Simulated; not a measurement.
Geometry relaxation, with input and output: Ga (part 1 of 2)

The run: geometry relaxation of Ga (Cmce, 8 atoms in the cell). Method and program: DFT PBEsol, scalar-relativistic, plane waves, PAW, no spin polarisation.

The structure derives from a Materials Project entry. It belongs to a series of runs on one base structure; here: 0 of 8 Ga sites taken by B, cell and atoms relaxed.

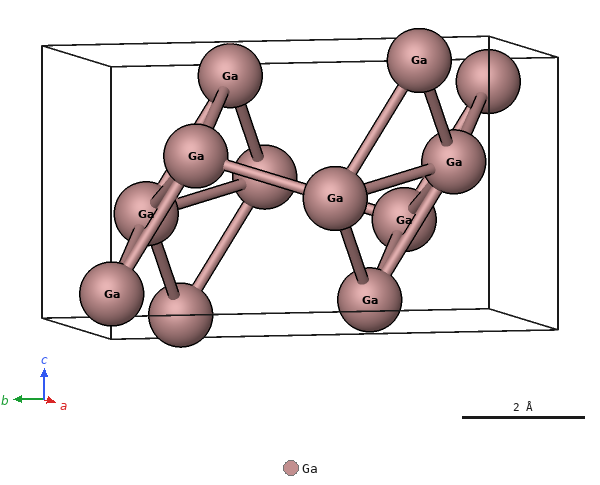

The input geometry (ball-and-stick view of the cell of the calculation, set on other vectors, seen at an oblique angle).

## Results in brief

```json
{"quantity": "outcome", "value": "converged"}
{"quantity": "space group (tolerance 0.01 Å)", "value": "Cmce (64)"}
{"quantity": "electrons treated", "value": "104"}
{"quantity": "free energy", "value": "−29945.6131 eV"}
{"quantity": "Fermi energy", "value": "9.196 eV"}
{"quantity": "gap on the k-point mesh", "value": "none (metallic)"}
{"quantity": "pressure", "value": "−0.01 GPa"}
{"quantity": "final volume", "value": "152.52 Å³"}
{"quantity": "largest force (length of the vector) at the end", "value": "0.005 eV/Å"}
{"quantity": "final cell", "value": "a = 4.482 Å, b = 4.479 Å, c = 7.598 Å, α = 90.00°, β = 90.00°, γ = 90.00°"}
{"quantity": "hardware", "value": "1 thread of AMD EPYC (Zen 3), 176 GiB of memory available, shared host"}
{"quantity": "wall time", "value": "5.3 min"}
{"quantity": "peak memory", "value": "1.1 GiB"}
```

## The input
```yaml
crystal:
  lattice:
    - [4.4719583524, 0.0, 0.0]
    - [0.0, 0.0, 4.4920572827]
    - [0.0, -7.593651032, 0.0]
  atoms:
    - { symbol: Ga, position: [0.5, 0.4166400727, 0.155987321] }
    - { symbol: Ga, position: [0.0, 0.4166400727, 0.655987321] }
    - { symbol: Ga, position: [0.5, 0.9166400727, 0.344012679] }
    - { symbol: Ga, position: [0.0, 0.9166400727, 0.844012679] }
    - { symbol: Ga, position: [0.5, 0.5833599273, 0.844012679] }
    - { symbol: Ga, position: [0.0, 0.5833599273, 0.344012679] }
    - { symbol: Ga, position: [0.5, 0.0833599273, 0.655987321] }
    - { symbol: Ga, position: [0.0, 0.0833599273, 0.155987321] }
basis:
  ecutwfc: 420
kpoints:
  mp_grid: { grid: [10, 10, 6] }
hamiltonian:
  xc: pbesol
scf:
  occupations: { method: gaussian, width: 0.1 }
output:
  forces: true
  stress: true
  eigenvalues: true
relax:
  adjacent_minimum: "off"
  f_tol: 0.015
  max_steps: 60
  cell: { stress_tol: 0.15 }
```

Command:
```bash
dft run input.yaml --threads 1 --pin off --max-ram 2560MiB --backend cpu --events-out ev --progress --plain --runs-dir out
```

## What the program printed
```
Engine: dft, x86_64-unknown-linux-gnu
Pseudopotentials: kind: paw
Pseudopotential: Ga, paw, valence charge 13, recommended cutoff 420 eV (normal), Ga.paw
Functional definition: PBEsol
  exchange = pbesol_x
  correlation = pbesol_c
Crystal: 8 atoms, lattice volume = 152.543 Å³
Basis set: ecut = 420 eV, 3009 PW (Γ), exchange–correlation on 60×64×108 points (8 copies of the dense FFT grid, shifted against one another)
Bands: 63, of which v1, the nominal top of the filled ones, is band 52 counted from 1 (51 counted from 0)
Symmetry: 16 space group operations
Space group: Cmce (ITA 64), of the structure as read, at distance tolerance 5.3e-5 Å
k-points: 144 of 600
Non-local potential: Ga, projectors of the file, l = 0: 2, l = 1: 2, l = 2: 3, l = 3: 1
PAW form: soft (Blöchl's): semilocal exchange-correlation on the pseudo side does not see the compensation charge
PAW frozen core: Ga, regenerated for the run's functional, and the local potential with it (the file was generated under x = pbe(κ = 0.804, μ = 0.2195149727645171), c = pbe(β = 0.06672455060314922))
PAW one-centre angular grid: Ga, 590 points (default); XC on 64 Gauss nodes
Initial density: superposition of atomic densities (neutral atoms: chi_scale 0, normalization atom), corrected by the library's trained network
Initial wavefunctions: pseudopotential atomic-orbital guess
Functional: x = pbesol(κ = 0.804, μ = 0.12345679012345678), c = pbesol(β = 0.046)
SCF iter   1: F=—  HF=-29945.620746 eV  |F-HF|=—  |Δ(HF+E_count)|=         —  Δρ=2.05e-3  dr2=5.73e-3  ethr=1.77e-3  ⟨swp⟩=6.0  Hψ=31698  notcnv=0  defer=35
preconditioner: auto → Kerker (q_TF=auto, 2.560 Å⁻¹)  [metal: Δε(μ)=0.016 eV  Ē_g=15.867 eV  σ=0.100 eV  W_gap=0.09  n_scr=38 (ndim 8)  ℏωp=30.7 eV  f_vac=0.004  D(μ)=1.71/eV (n_scr^D=6)]
SCF iter   2: F=—  HF=-29945.612721 eV  |F-HF|=—  |Δ(HF+E_count)|=   8.03e-3  Δρ=1.22e-3  dr2=2.38e-3  ethr=5.51e-6  ⟨swp⟩=2.0  Hψ=16502  notcnv=0  defer=44
SCF iter   3: F=—  HF=-29945.612396 eV  |F-HF|=—  |Δ(HF+E_count)|=   3.25e-4  Δρ=4.22e-4  dr2=5.21e-4  ethr=2.29e-6  ⟨swp⟩=2.7  Hψ=16097  notcnv=0  defer=44
SCF iter   4: F=—  HF=-29945.612333 eV  |F-HF|=—  |Δ(HF+E_count)|=   6.27e-5  Δρ=1.82e-4  dr2=9.20e-5  ethr=5.01e-7  ⟨swp⟩=2.0  Hψ=15710  notcnv=0  defer=44
SCF iter   5: F=—  HF=-29945.612303 eV  |F-HF|=—  |Δ(HF+E_count)|=   2.96e-5  Δρ=2.25e-4  dr2=3.52e-5  ethr=8.85e-8  ⟨swp⟩=2.0  Hψ=15904  notcnv=0  defer=44
SCF iter   6: F=—  HF=-29945.612284 eV  |F-HF|=—  |Δ(HF+E_count)|=   1.96e-5  Δρ=4.09e-5  dr2=1.62e-6  ethr=3.38e-8  ⟨swp⟩=2.0  Hψ=14159  notcnv=0  defer=44
SCF iter   7: F=—  HF=-29945.612283 eV  |F-HF|=—  |Δ(HF+E_count)|=   1.01e-6  Δρ=1.57e-5  dr2=1.92e-7  ethr=1.55e-9  ⟨swp⟩=2.0  Hψ=15900  notcnv=0  defer=44
SCF iter   8: F=-29945.612283 eV  HF=-29945.612283 eV  |F-HF|=6.79e-8  |Δ(HF+E_count)|=   6.96e-8  Δρ=7.06e-6  dr2=3.92e-8  ethr=9.62e-11  ⟨swp⟩=8.2  Hψ=36918  notcnv=0
SCF 1 converged in 8 iterations: F = -29945.612283 eV  dr2 = 3.92e-8
  greatest PAW one-centre occupation: 0.994 electrons in one spin orbital (limit 2), on the Ga atom at site 5 (counted from 0), in its partial waves of l = 2
relax step   1: F+E_penalty+E_count = -29945.61228255 eV  Δ(F+E_penalty+E_count) = +0.000e0 eV  max|allowed force component| = 9.457e-3 eV/Å  Δτ_max = 0.0000 Å  P = -0.021 GPa  Ω = 152.543 Å³  (8 SCF iters, dr2 threshold 1.00e-7 eV, accepted)
Crystal: 8 atoms, lattice volume = 152.522 Å³
Basis set: ecut = 420 eV, 3001 PW (Γ), exchange–correlation on 60×64×108 points (8 copies of the dense FFT grid, shifted against one another)
Initial density: handed on by an earlier stage of this run
Initial wavefunctions: those handed on with the density
iter 1 solved again at ethr=5.28e-8 eV; its pass at ethr=3.10e-3 eV (dr2=5.49e-5 eV) is discarded
SCF iter   1: F=—  HF=-29945.613125 eV  |F-HF|=—  |Δ(HF+E_count)|=         —  Δρ=2.16e-4  dr2=6.33e-5  ethr=5.28e-8  ⟨swp⟩=3.3  Hψ=45250  notcnv=0
preconditioner: auto → Kerker (q_TF=auto, 2.560 Å⁻¹)  [metal: Δε(μ)=0.018 eV  Ē_g=15.920 eV  σ=0.100 eV  W_gap=0.10  n_scr=38 (ndim 8)  ℏωp=30.7 eV  f_vac=0.001  D(μ)=1.67/eV (n_scr^D=6)]
SCF iter   2: F=—  HF=-29945.613115 eV  |F-HF|=—  |Δ(HF+E_count)|=   9.93e-6  Δρ=1.38e-4  dr2=2.89e-5  ethr=5.28e-8  ⟨swp⟩=1.0  Hψ=9072  notcnv=0
SCF iter   3: F=—  HF=-29945.613108 eV  |F-HF|=—  |Δ(HF+E_count)|=   7.04e-6  Δρ=1.60e-5  dr2=2.24e-7  ethr=2.78e-8  ⟨swp⟩=2.0  Hψ=10634  notcnv=0
SCF iter   4: F=-29945.613108 eV  HF=-29945.613108 eV  |F-HF|=1.22e-7  |Δ(HF+E_count)|=   1.68e-7  Δρ=9.43e-6  dr2=8.55e-8  ethr=1.80e-10  ⟨swp⟩=5.8  Hψ=38068  notcnv=0
SCF 2 converged in 4 iterations: F = -29945.613108 eV  dr2 = 8.55e-8
relax step   2: F+E_penalty+E_count = -29945.61310774 eV  Δ(F+E_penalty+E_count) = -8.252e-4 eV  max|allowed force component| = 4.013e-3 eV/Å  Δτ_max = 0.0011 Å  P = -0.006 GPa  Ω = 152.522 Å³  energy of the carried Pulay correction = +2.361e-6 eV  (4 SCF iters, dr2 threshold 1.87e-7 eV, accepted)
Basis set: ecut = 420 eV, 3001 PW (Γ), exchange–correlation on 60×60×108 points (8 copies of the dense FFT grid, shifted against one another)
Initial wavefunctions: pseudopotential atomic-orbital guess (no wavefunctions were taken with the density)
iter 1 solved again at ethr=6.31e-7 eV; its pass at ethr=3.10e-3 eV (dr2=6.56e-4 eV) is discarded
SCF iter   1: F=—  HF=-29945.613081 eV  |F-HF|=—  |Δ(HF+E_count)|=         —  Δρ=7.86e-5  dr2=2.59e-7  ethr=6.31e-7  ⟨swp⟩=2.1  Hψ=49156  notcnv=0
eigensolver tolerance schedule: the retry pair's looser diagonalisation over-reported the residual by 2536.35 of it (diagonalisation noise at 1.07 of the residual, at the tolerance the schedule requests for it); recorded, not acted on — ethr = c·dr2/N_el stays at c = 1.0e-1
preconditioner: auto → Kerker (q_TF=auto, 2.560 Å⁻¹)  [metal: Δε(μ)=0.018 eV  Ē_g=15.920 eV  σ=0.100 eV  W_gap=0.10  n_scr=38 (ndim 8)  ℏωp=30.7 eV  f_vac=0.002  D(μ)=1.68/eV (n_scr^D=6)]
SCF iter   2: F=—  HF=-29945.613104 eV  |F-HF|=—  |Δ(HF+E_count)|=   2.31e-5  Δρ=3.99e-5  dr2=7.50e-8  ethr=2.49e-10  ⟨swp⟩=2.6  Hψ=17355  notcnv=0
SCF iter   3: F=—  HF=-29945.613108 eV  |F-HF|=—  |Δ(HF+E_count)|=   3.63e-6  Δρ=1.55e-5  dr2=1.92e-8  ethr=7.21e-11  ⟨swp⟩=2.0  Hψ=14832  notcnv=0
SCF iter   4: F=—  HF=-29945.613108 eV  |F-HF|=—  |Δ(HF+E_count)|=   6.23e-7  Δρ=1.55e-6  dr2=1.80e-9  ethr=1.85e-11  ⟨swp⟩=2.0  Hψ=16554  notcnv=0
SCF iter   5: F=-29945.613108 eV  HF=-29945.613108 eV  |F-HF|=2.91e-11  |Δ(HF+E_count)|=   4.26e-9  Δρ=4.14e-7  dr2=3.06e-10  ethr=1.00e-12  ⟨swp⟩=4.7  Hψ=33903  notcnv=0
SCF 3 converged in 5 iterations: F = -29945.613108 eV  dr2 = 3.06e-10
relax step   3: F+E_penalty+E_count = -29945.61310824 eV  Δ(F+E_penalty+E_count) = -5.073e-7 eV  max|allowed force component| = 4.025e-3 eV/Å  Δτ_max = 0.0000 Å  P = -0.006 GPa  Ω = 152.522 Å³  stress off target by 1.38e-1 GPa  SCF on the basis re-selected at this cell (its energy is not comparable with the rows above)  (5 SCF iters)
```

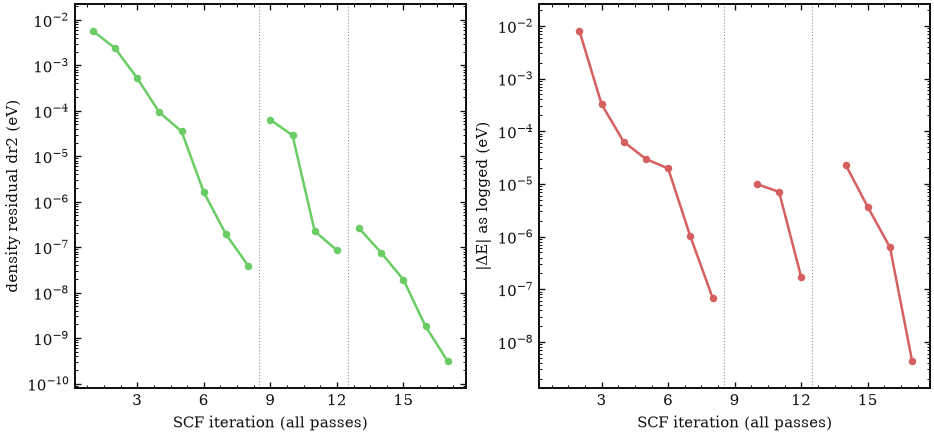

Convergence of the self-consistent field: density residual dr2 and size of the energy change against the SCF iteration. The dotted lines part the SCF passes of the relaxation: geometry steps, rejected trials and re-solves on a re-selected basis. The passes take 8, 4 and 5 iterations.

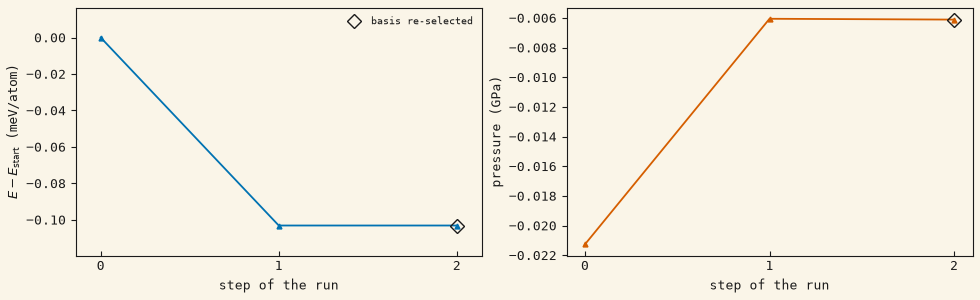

Progress of the relaxation, step by step (the first geometry is step 0 here and step 1 in the log). No atom moves by more than 0.005 Å relative to the cell. Among the contacts that change: Ga1–Ga6 2.757 → 2.761 Å. The space group stays Cmce (No. 64). Over 1 geometry step the energy falls by 0.1 meV per atom. The largest force component goes from 0.0095 to 0.004 eV/Å. The pressure goes from −0.02 to −0.01 GPa. A last SCF at the same geometry on a re-selected plane-wave basis shifts the energy by next to nothing (0.0 meV per atom). (Atoms are counted from 1 in the order of the input.)

```
basis re-selected at this cell: Δ(F+E_penalty+E_count) = -5.073e-7 eV, ΔP = -0.000 GPa vs the last step (what re-selecting the basis moved, of the pressure what is left beyond the Pulay correction that the steps carried, after the strain that the cell walked since its last selection, with what the two solves' SCF thresholds leave and, on support functions, any second-order correction that the steps lacked; it is no measure of the basis error at this ecutwfc). The dense FFT grid was sized anew with the basis: this SCF ran on 30×30×54 points, the steps before it on 30×32×54, so part of this shift can come from that change (see relax.cell in the input reference). This SCF's stress stands 1.38e-1 GPa from its target on what of the cell is left free (relax.cell.stress_tol is 1.50e-1 GPa) and its largest allowed force component is 4.02e-3 eV/Å (relax.f_tol is 1.50e-2 eV/Å): within both
SCF converged after 5 iterations
Free energy (F): -29945.613108 eV
Harris-Foulkes:  -29945.613108 eV  (|F-HF|=2.91e-11)
Internal energy: -29945.604729 eV  (E = F + TS)
E sigma→0 (E₀):  -29945.608919 eV
Entropy (-TS):   -0.008379 eV (-1.047 meV/atom)
Fermi energy:    9.196283 eV
```
